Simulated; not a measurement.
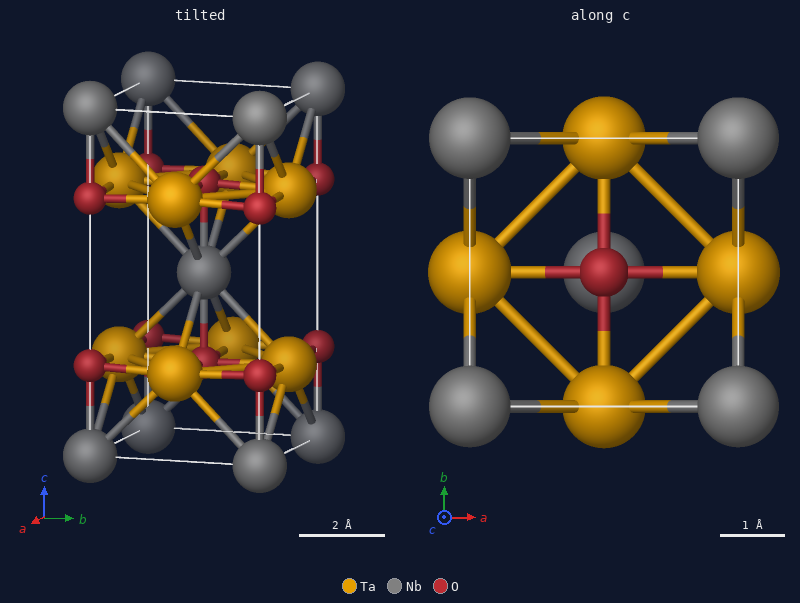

Ball-and-stick representation of a periodic structure, projected slightly off an axis and along the c axis. The conventional unit cell is outlined; an atom on or near a face, edge or corner is repeated at each equivalent position. Cell: a = 4.25 Å, b = 4.25 Å, c = 8.37 Å, α = 90.00°, β = 90.00°, γ = 90.00°.

The model was built from a structure type filled with these elements by a generator (whether the compound takes this form wasn't checked). Earlier steps of the study may have refined or changed the cell and positions. An electronic-structure calculation with the program was run on it.

Question: Notes on the structure:

Answer: Formula: Ta₂NbO₂. Space group I4/mmm (No. 139), lattice body-centred tetragonal. The cell has 10 atoms, namely 4 Ta, 2 Nb, 4 O. The Ta atoms are each bonded to four Ta, four Nb and four O (about 3.0 Å to Ta, 3.0 Å to Nb, 2.1 Å to O). The Nb atoms are each bonded to eight Ta and two O (about 3.0 Å to Ta, 2.2 Å to O). O is linked to four Ta and one Nb in a square pyramidal arrangement (about 2.1 Å to Ta, 2.2 Å to Nb). The bonds build a three-dimensional framework.

Computational set-up: DFT PBE, scalar-relativistic, plane waves, PAW, a kinetic-energy cutoff of 420 eV, k-points about 0.17 Å⁻¹ apart, Gaussian smearing of 0.1 eV, no spin polarisation.

Question: What is the electronic character?

Answer: A metal: bands cross the Fermi level.

Question: State the Bader charges by element.

Answer: Ta +1.20 e; Nb +0.43 e; O -1.42 e.

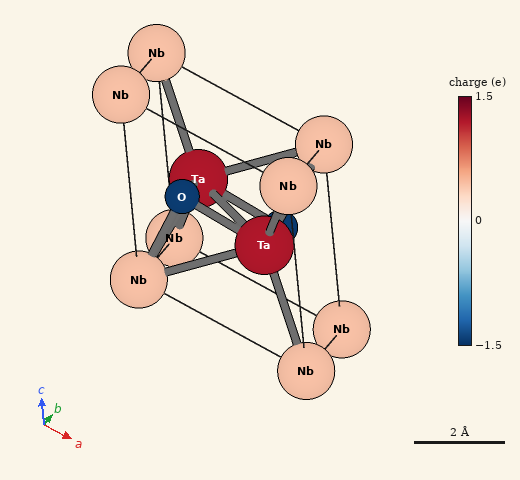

The atoms coloured by those charges. The run's cell of 5 atoms is drawn in a reduced setting, so axes and origin can differ from the first picture.

Question: Is this the optimised geometry for these settings?

Answer: Yes. All forces vanish to within 0.01 eV/Å. The pressure is 0.0 GPa, close to zero.

Timing: the PBE single point behind this (5 atoms in its input) took 1.9 min (wall time) on one thread of Intel Xeon Platinum 8223CL (Skylake/Cascade Lake), with a peak memory of 0.81 GiB. The command was `dft run input.yaml --threads 1 --pin off --max-ram 2560MiB --backend cpu --events-out ev --progress --plain --runs-dir out`. The host was shared with other jobs. The program was a development build.
